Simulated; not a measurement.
# ZrB₂: projected density of states

ZrB₂ (space group P6/mmm, No. 191), a = 3.170 Å and c = 3.533 Å. A PBE calculation by the program (a plane-wave cutoff of 420 eV and 18 × 18 × 12 k-points); the density of states was taken on 24 × 24 × 16 k-points. Zero is the Fermi level.

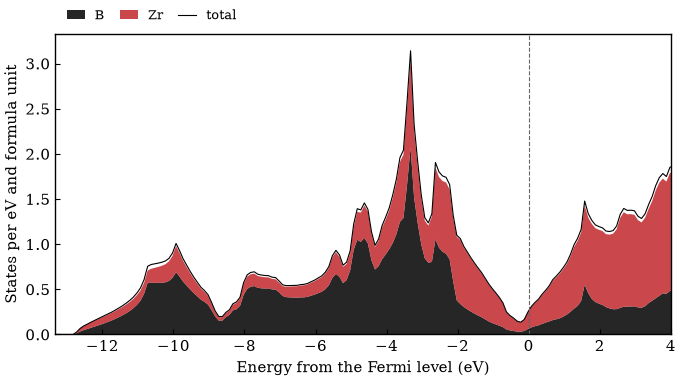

At the Fermi level lie 0.26 states per eV and formula unit, mainly Zr 4d (73 %) with B 2p (24 %). From the Fermi level filled states run without a break down to −12.7 eV; the lowest 1 eV of this range is a mix of B 2s (48 %) and Zr 5s (32 %). The tallest filled peak in the plot stands near −3.3 eV and is mainly B 2p (63 %) with Zr 4d (31 %).

Run time: 16 s on 2 threads of Arm Neoverse N1, shared host (SCF, bands and DOS, PBE, ZrB2, 3 atoms, k-mesh 18×18×12, cutoff 420 eV, dense mesh 24×24×16).
